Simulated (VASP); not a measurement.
# A VASP study of VO2 (PBEsol + U): structure first, properties next, part 10 of 14

Wanted: the relaxed cell of VO2 and its properties. The start is a cell from a database of measured crystal structures.

VASP 6.6.1, plane waves and PAW; the level of theory is named at each step.

Still holding for the runs below: The magnetic order is the lowest of the few collinear ones that converged above; longer or canted patterns were not tried.

So far, gap on the k-mesh (eV): step 2 (magnetic order: ferromagnetic) 1.48; step 6 (magnetic order: antiferromagnetic, q = (1/2, 1/2, 0)) 1.57; step 9 (full relaxation (PBEsol + U)) 1.29; step 10 (second relaxation) 1.25; step 11 (single point with fields (PBEsol + U)) 1.25.

The database entry behind the starting cell differs from later determinations by our own check (a about 0.6 % short), so it need not match the best structure at ambient conditions.

**12. Band structure (PBEsol + U)**

Level of this step: PBEsol, DFT+U (V d 5 eV), spin-polarised from a ferromagnetic start; plane waves and PAW (V_sv, O) (VASP).

The mesh alone shows little of the dispersion and can miss band extrema, so KPOINTS_OPT adds a path through the symmetry points after the self-consistent cycle.

Input file INCAR:

```
SYSTEM = VO2
PREC = Accurate
ENCUT = 520
EDIFF = 1E-06
NELM = 100
ISMEAR = 0
SIGMA = 0.05
LREAL = .FALSE.
ALGO = Normal
GGA = PS
NBANDS = 46
ISPIN = 2
MAGMOM = 1.089 1.089 -0.056 -0.056 -0.056 -0.056
LDAU = .TRUE.
LDAUTYPE = 2
LDAUL = 2 -1
LDAUU = 5 0
LDAUJ = 0 0
LDAUPRINT = 1
LASPH = .TRUE.
LMAXMIX = 4
LORBIT = 11
LWAVE = .FALSE.
LCHARG = .FALSE.
KPAR = 8
```

Input file POSCAR:

```
VO2
1.0
    4.4775471538      0.0000000000      0.0000000000
    0.0000000000      4.4775471538      0.0000000000
    0.0000000000      0.0000000000      3.0190919080
V O
2 4
Direct
    0.0000000000      0.0000000000      0.0000000000
    0.5000000000      0.5000000000      0.5000000000
    0.3003669100      0.3003669100      0.0000000000
    0.1996330900      0.8003669100      0.5000000000
    0.6996330900      0.6996330900      0.0000000000
    0.8003669100      0.1996330900      0.5000000000
```

Input file KPOINTS:

```
Automatic mesh
0
Gamma
5 5 7
0 0 0
```

Input file KPOINTS_OPT:

```
Line mode
16
Line-mode
Reciprocal
  0.00000000   0.00000000   0.00000000 GAMMA
  0.00000000   0.50000000   0.00000000 X

  0.00000000   0.50000000   0.00000000 X
  0.50000000   0.50000000   0.00000000 M

  0.50000000   0.50000000   0.00000000 M
  0.00000000   0.00000000   0.00000000 GAMMA

  0.00000000   0.00000000   0.00000000 GAMMA
  0.00000000   0.00000000   0.50000000 Z

  0.00000000   0.00000000   0.50000000 Z
  0.00000000   0.50000000   0.50000000 R

  0.00000000   0.50000000   0.50000000 R
  0.50000000   0.50000000   0.50000000 A

  0.50000000   0.50000000   0.50000000 A
  0.00000000   0.00000000   0.50000000 Z

  0.00000000   0.50000000   0.00000000 X
  0.00000000   0.50000000   0.50000000 R

  0.50000000   0.50000000   0.00000000 M
  0.50000000   0.50000000   0.50000000 A
```

PAW data sets: V_sv and O (PBE family, release 64).

On the command line:

```sh
mpirun -np 8 vasp_std
```

What it wrote:

```text
[... set-up lines as in an earlier step ...]
 entering main loop
       N       E                     dE             d eps       ncg     rms          rms(c)
DAV:   1     0.600135691744E+03    0.60014E+03   -0.25461E+04  4432   0.118E+03
DAV:   2    -0.214456209260E+02   -0.62158E+03   -0.58033E+03  4610   0.397E+02
DAV:   3    -0.623747513143E+02   -0.40929E+02   -0.40265E+02  5016   0.112E+02
DAV:   4    -0.627871194515E+02   -0.41237E+00   -0.41193E+00  4790   0.120E+01
DAV:   5    -0.627897670177E+02   -0.26476E-02   -0.26475E-02  4770   0.101E+00    0.446E+01
DAV:   6    -0.481222314258E+02    0.14668E+02   -0.40205E+01  5350   0.607E+01    0.223E+01
DAV:   7    -0.470928440885E+02    0.10294E+01   -0.18415E+01  4602   0.415E+01    0.188E+01
DAV:   8    -0.464708599860E+02    0.62198E+00   -0.15054E+00  4680   0.116E+01    0.772E+00
DAV:   9    -0.463836786899E+02    0.87181E-01   -0.37378E-01  4826   0.672E+00    0.238E+00
DAV:  10    -0.464724518701E+02   -0.88773E-01   -0.99993E-02  4632   0.217E+00    0.157E+00
DAV:  11    -0.464949779742E+02   -0.22526E-01   -0.15680E-02  4814   0.106E+00    0.481E-01
DAV:  12    -0.464965206299E+02   -0.15427E-02   -0.72977E-03  4638   0.724E-01    0.198E-01
DAV:  13    -0.464966463498E+02   -0.12572E-03   -0.40204E-04  4722   0.153E-01    0.962E-02
DAV:  14    -0.464967120860E+02   -0.65736E-04   -0.15900E-04  4712   0.720E-02    0.412E-02
DAV:  15    -0.464967263228E+02   -0.14237E-04   -0.20951E-05  4874   0.444E-02    0.332E-02
DAV:  16    -0.464967359484E+02   -0.96256E-05   -0.12921E-05  4632   0.356E-02    0.759E-03
DAV:  17    -0.464967363408E+02   -0.39239E-06   -0.12463E-06  3490   0.938E-03
   1 F= -.46496736E+02 E0= -.46496736E+02  d E =-.585571E-29  mag=     2.0000
 Start KPOINTS_OPT (optional k-point list driver)
k-point batch [1-24\144]
       N       E                     dE             ncg
DAV:   1    -0.118789756326E+04   -0.15924E+05     4432
DAV:   2    -0.156919090917E+05   -0.14504E+05     4548
DAV:   3    -0.165913051076E+05   -0.89940E+03     5142
DAV:   4    -0.166007231389E+05   -0.94180E+01     4966
DAV:   5    -0.166007819271E+05   -0.58788E-01     4746
DAV:   6    -0.166007828320E+05   -0.90500E-03     4986
DAV:   7    -0.166007828534E+05   -0.21356E-04     3758
DAV:   8    -0.166007828540E+05   -0.57015E-06     3420
[...]
k-point batch [121-144\144]
       N       E                     dE             ncg
DAV:   1    -0.166500184890E+04   -0.43173E+05     4424
DAV:   2    -0.157806308736E+05   -0.14116E+05     4634
DAV:   3    -0.166276229333E+05   -0.84699E+03     5206
DAV:   4    -0.166362246030E+05   -0.86017E+01     4626
DAV:   5    -0.166362765326E+05   -0.51930E-01     4734
DAV:   6    -0.166362772978E+05   -0.76518E-03     4670
DAV:   7    -0.166362773149E+05   -0.17124E-04     3630
DAV:   8    -0.166362773154E+05   -0.42721E-06     3068
```

It took 74 s on 8 MPI ranks of AMD EPYC 7R43, shared host; peak memory 2.5 GiB; 9.5 min of CPU time.

From OUTCAR (step 12):

```text
   k-points           NKPTS =     24   k-points in BZ     NKDIM =     24   number of bands    NBANDS=     46

   NELECT =      50.0000    total number of electrons

atom =   1  type =  1  l = 2

 onsite density matrix

spin component  1

  0.5455  0.0000  0.2543  0.0000  0.0000
  0.0000  0.2127  0.0000 -0.0798  0.0000
  0.2543  0.0000  0.7726  0.0000 -0.0000
  0.0000 -0.0798  0.0000  0.2127  0.0000
  0.0000  0.0000 -0.0000  0.0000  0.1569

spin component  2

  0.2272  0.0000 -0.1169  0.0000 -0.0000
  0.0000  0.1826  0.0000 -0.0805  0.0000
 -0.1169  0.0000  0.1298  0.0000 -0.0000
  0.0000 -0.0805  0.0000  0.1826  0.0000
 -0.0000  0.0000 -0.0000  0.0000  0.1144

 occupancies and eigenvectors

  o =  0.0519  v =  0.0000  0.0000  0.0000  0.0000  0.0000 -0.5547 -0.0000 -0.8320  0.0000 -0.0000      0.0000  0.0000  0.0000  0.0000  0.0000  0.0000  0.0000  0.0000  0.0000  0.0000
  o =  0.1021  v =  0.0000  0.0000  0.0000  0.0000  0.0000  0.0000 -0.7071  0.0000 -0.7071  0.0000      0.0000  0.0000  0.0000  0.0000  0.0000  0.0000  0.0000  0.0000  0.0000  0.0000
  o =  0.1144  v =  0.0000  0.0000  0.0000  0.0000  0.0000 -0.0000  0.0000 -0.0000  0.0000  1.0000      0.0000  0.0000  0.0000  0.0000  0.0000  0.0000  0.0000  0.0000  0.0000  0.0000
  o =  0.1329  v =  0.0000  0.7071 -0.0000  0.7071 -0.0000  0.0000  0.0000  0.0000  0.0000  0.0000      0.0000  0.0000  0.0000  0.0000  0.0000  0.0000  0.0000  0.0000  0.0000  0.0000
  o =  0.1569  v = -0.0000  0.0000  0.0000  0.0000  1.0000  0.0000  0.0000  0.0000  0.0000  0.0000      0.0000  0.0000  0.0000  0.0000  0.0000  0.0000  0.0000  0.0000  0.0000  0.0000
  o =  0.2631  v =  0.0000  0.0000  0.0000  0.0000  0.0000  0.0000  0.7071  0.0000 -0.7071 -0.0000      0.0000  0.0000  0.0000  0.0000  0.0000  0.0000  0.0000  0.0000  0.0000  0.0000
  o =  0.2925  v = -0.0000  0.7071  0.0000 -0.7071  0.0000  0.0000  0.0000  0.0000  0.0000  0.0000      0.0000  0.0000  0.0000  0.0000  0.0000  0.0000  0.0000  0.0000  0.0000  0.0000
  o =  0.3051  v =  0.0000  0.0000  0.0000  0.0000  0.0000 -0.8320 -0.0000  0.5547  0.0000 -0.0000      0.0000  0.0000  0.0000  0.0000  0.0000  0.0000  0.0000  0.0000  0.0000  0.0000
  o =  0.3805  v = -0.8390  0.0000  0.5442  0.0000 -0.0000  0.0000  0.0000  0.0000  0.0000  0.0000      0.0000  0.0000  0.0000  0.0000  0.0000  0.0000  0.0000  0.0000  0.0000  0.0000
  o =  0.9376  v = -0.5442 -0.0000 -0.8390  0.0000  0.0000  0.0000  0.0000  0.0000  0.0000  0.0000      0.0000  0.0000  0.0000  0.0000  0.0000  0.0000  0.0000  0.0000  0.0000  0.0000

atom =   2  type =  1  l = 2

 onsite density matrix

spin component  1

  0.5455  0.0000 -0.2543  0.0000  0.0000
  0.0000  0.2127  0.0000  0.0798  0.0000
 -0.2543  0.0000  0.7726  0.0000  0.0000
  0.0000  0.0798  0.0000  0.2127  0.0000
  0.0000  0.0000  0.0000  0.0000  0.1569

spin component  2

  0.2272  0.0000  0.1169  0.0000  0.0000
  0.0000  0.1826  0.0000  0.0805  0.0000
  0.1169  0.0000  0.1298  0.0000  0.0000
  0.0000  0.0805  0.0000  0.1826  0.0000
  0.0000  0.0000  0.0000  0.0000  0.1144

 occupancies and eigenvectors

  o =  0.0519  v =  0.0000  0.0000  0.0000  0.0000  0.0000 -0.5547  0.0000  0.8320  0.0000 -0.0000      0.0000  0.0000  0.0000  0.0000  0.0000  0.0000  0.0000  0.0000  0.0000  0.0000
  o =  0.1021  v =  0.0000  0.0000  0.0000  0.0000  0.0000  0.0000  0.7071  0.0000 -0.7071  0.0000      0.0000  0.0000  0.0000  0.0000  0.0000  0.0000  0.0000  0.0000  0.0000  0.0000
  o =  0.1144  v =  0.0000  0.0000  0.0000  0.0000  0.0000 -0.0000 -0.0000  0.0000  0.0000  1.0000      0.0000  0.0000  0.0000  0.0000  0.0000  0.0000  0.0000  0.0000  0.0000  0.0000
  o =  0.1329  v =  0.0000  0.7071  0.0000 -0.7071  0.0000  0.0000  0.0000  0.0000  0.0000  0.0000      0.0000  0.0000  0.0000  0.0000  0.0000  0.0000  0.0000  0.0000  0.0000  0.0000
  o =  0.1569  v =  0.0000  0.0000  0.0000  0.0000 -1.0000  0.0000  0.0000  0.0000  0.0000  0.0000      0.0000  0.0000  0.0000  0.0000  0.0000  0.0000  0.0000  0.0000  0.0000  0.0000
  o =  0.2631  v =  0.0000  0.0000  0.0000  0.0000  0.0000  0.0000 -0.7071  0.0000 -0.7071 -0.0000      0.0000  0.0000  0.0000  0.0000  0.0000  0.0000  0.0000  0.0000  0.0000  0.0000
  o =  0.2925  v =  0.0000 -0.7071  0.0000 -0.7071 -0.0000  0.0000  0.0000  0.0000  0.0000  0.0000      0.0000  0.0000  0.0000  0.0000  0.0000  0.0000  0.0000  0.0000  0.0000  0.0000
  o =  0.3051  v =  0.0000  0.0000  0.0000  0.0000  0.0000 -0.8320  0.0000 -0.5547  0.0000 -0.0000      0.0000  0.0000  0.0000  0.0000  0.0000  0.0000  0.0000  0.0000  0.0000  0.0000
  o =  0.3805  v = -0.8390  0.0000 -0.5442  0.0000 -0.0000  0.0000  0.0000  0.0000  0.0000  0.0000      0.0000  0.0000  0.0000  0.0000  0.0000  0.0000  0.0000  0.0000  0.0000  0.0000
  o =  0.9376  v = -0.5442 -0.0000  0.8390  0.0000  0.0000  0.0000  0.0000  0.0000  0.0000  0.0000      0.0000  0.0000  0.0000  0.0000  0.0000  0.0000  0.0000  0.0000  0.0000  0.0000

 E-fermi :   5.4342

 spin component 1
 k-point     1 :       0.0000    0.0000    0.0000
  band No.  band energies     occupation
    ...
     22       3.3857      1.00000
     23       4.0629      1.00000
     24       4.4893      1.00000
     25       4.4893      1.00000
     26       5.0538      1.00000
     27       6.5129      0.00000
     28       6.6277      0.00000
     29       6.6277      0.00000
     30       7.3929      0.00000
     31       8.6905      0.00000
    ...

 k-point     2 :       0.2000    0.0000    0.0000
  band No.  band energies     occupation
    ...
     22       3.5147      1.00000
     23       3.7262      1.00000
     24       3.9548      1.00000
     25       4.3068      1.00000
     26       4.8761      1.00000
     27       6.8058      0.00000
     28       6.8073      0.00000
     29       6.9163      0.00000
     30       7.8905      0.00000
     31       8.4984      0.00000
    ...

  Total       -0.0191009     -0.0191009      0.0137606     -0.0000000      0.0000000      0.0000000
  in kB       -0.5055995     -0.5055995      0.3642438     -0.0000000      0.0000000      0.0000000
  external PRESSURE =      -0.2156517 kB  Pullay stress =       0.0000000 kB

 POSITION                                       TOTAL-FORCE (eV/Angst)
 -----------------------------------------------------------------------------------
      0.00000      0.00000      0.00000         0.000000     -0.000000      0.000000
      2.23877      2.23877      1.50955         0.000000     -0.000000      0.000000
      1.34491      1.34491      0.00000         0.003239      0.003239      0.000000
      0.89387      3.58368      1.50955        -0.003239      0.003239      0.000000
      3.13264      3.13264      0.00000        -0.003239     -0.003239     -0.000000
      3.58368      0.89387      1.50955         0.003239     -0.003239     -0.000000
 -----------------------------------------------------------------------------------
    total drift:                                0.000000      0.000000      0.000000

  FREE ENERGIE OF THE ION-ELECTRON SYSTEM (eV)
  ---------------------------------------------------
  free  energy   TOTEN  =       -46.4967363408 eV

  energy  without entropy=      -46.4967363408  energy(sigma->0) =      -46.49673634

[... 10 parts as in an earlier step ...]

[... 12 further parts left out ...]
```

Numbers from this step:

```yaml
bands: 46
fermi_energy: 5.434 eV
pressure: -0.02157 GPa
least_gap_on_mesh_and_path: 1.166 eV
least_direct_gap_on_mesh_and_path: 1.459 eV
conduction_bottom_at_k: 0, 0.5, 0.5
```

Spin up. The electronic bands at the labelled points (eV, zero at the valence-band top; v1 is the highest filled band, c1 the lowest empty one):

```tsv
point	v4	v3	v2	v1	c1	c2	c3	c4
Γ	-0.99	-0.56	-0.56	0.00	1.46	1.57	1.57	2.34
X	-1.23	-1.23	-0.81	-0.81	2.24	2.24	2.61	2.61
M	-1.84	-1.84	-1.45	-1.45	1.60	1.60	2.98	2.98
Γ	-0.99	-0.56	-0.56	0.00	1.46	1.57	1.57	2.34
Z	-1.65	-1.65	-1.61	-1.61	2.37	2.37	2.94	2.94
R	-1.59	-1.59	-1.17	-1.17	1.17	1.17	3.01	3.01
A	-1.56	-1.56	-0.74	-0.74	1.98	1.98	2.37	2.37
Z	-1.65	-1.65	-1.61	-1.61	2.37	2.37	2.94	2.94
jump to X	-1.23	-1.23	-0.81	-0.81	2.24	2.24	2.61	2.61
R	-1.59	-1.59	-1.17	-1.17	1.17	1.17	3.01	3.01
jump to M	-1.84	-1.84	-1.45	-1.45	1.60	1.60	2.98	2.98
A	-1.56	-1.56	-0.74	-0.74	1.98	1.98	2.37	2.37
```

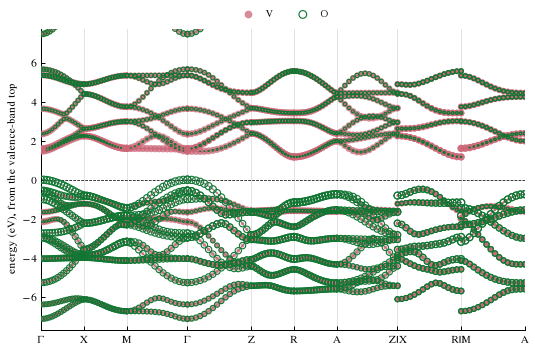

Electronic bands along the path; dots are coloured as in the legend, and their area grows with the weight.

Spin down. The electronic bands at the labelled points (eV, zero at the valence-band top; v1 is the highest filled band, c1 the lowest empty one):

```tsv
point	v4	v3	v2	v1	c1	c2	c3	c4
Γ	-1.05	-0.67	-0.67	-0.14	2.41	2.43	2.43	2.92
X	-2.18	-2.18	-0.93	-0.93	3.05	3.05	3.37	3.37
M	-1.88	-1.88	-1.51	-1.51	2.46	2.46	2.81	2.81
Γ	-1.05	-0.67	-0.67	-0.14	2.41	2.43	2.43	2.92
Z	-2.79	-2.79	-1.67	-1.67	3.16	3.16	3.60	3.60
R	-2.18	-2.18	-1.28	-1.28	2.04	2.04	3.74	3.74
A	-1.54	-1.54	-0.81	-0.81	2.77	2.77	3.12	3.12
Z	-2.79	-2.79	-1.67	-1.67	3.16	3.16	3.60	3.60
jump to X	-2.18	-2.18	-0.93	-0.93	3.05	3.05	3.37	3.37
R	-2.18	-2.18	-1.28	-1.28	2.04	2.04	3.74	3.74
jump to M	-1.88	-1.88	-1.51	-1.51	2.46	2.46	2.81	2.81
A	-1.54	-1.54	-0.81	-0.81	2.77	2.77	3.12	3.12
```

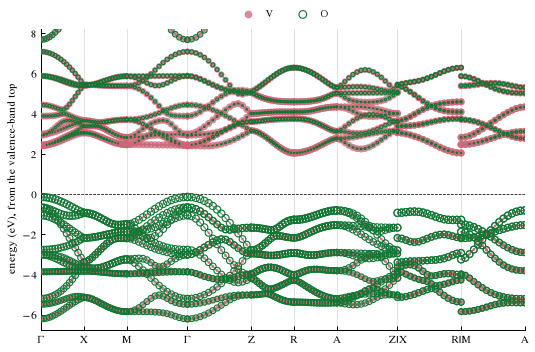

Electronic bands along the path; dots are coloured as in the legend, and their area grows with the weight.

The path lowers the gap by 0.08 eV against the mesh alone, so a band edge lies off the mesh.

Spin up: The path shows an indirect gap of 1.17 eV (valence top at Γ, conduction bottom at R). The least direct gap is 1.46 eV. Spin down: The path shows an indirect gap of 2.19 eV (valence top at Γ, conduction bottom at R). The least direct gap is 2.55 eV.

(Part 10 of 14 ends here.)

[Lines on the potential files, build, host, timing and source positions are cut from VASP's logs without a mark.]

[Logs are printed without paths, hosts, clocks, repeated set-up lines and the standing remarks that a program may print on its own settings, such as how far it seeks lower states.]

[Hosts, paths, dates, database ids (printed as entryN), source tags and the programs' standing remarks are cut or masked in the printed files.]

[A measured line is paired with the nearest computed mode of its activity, which favours agreement.]

[In band tables of VASP the shares of atoms and orbitals are scaled to a sum of 1 inside the atoms' spheres.]
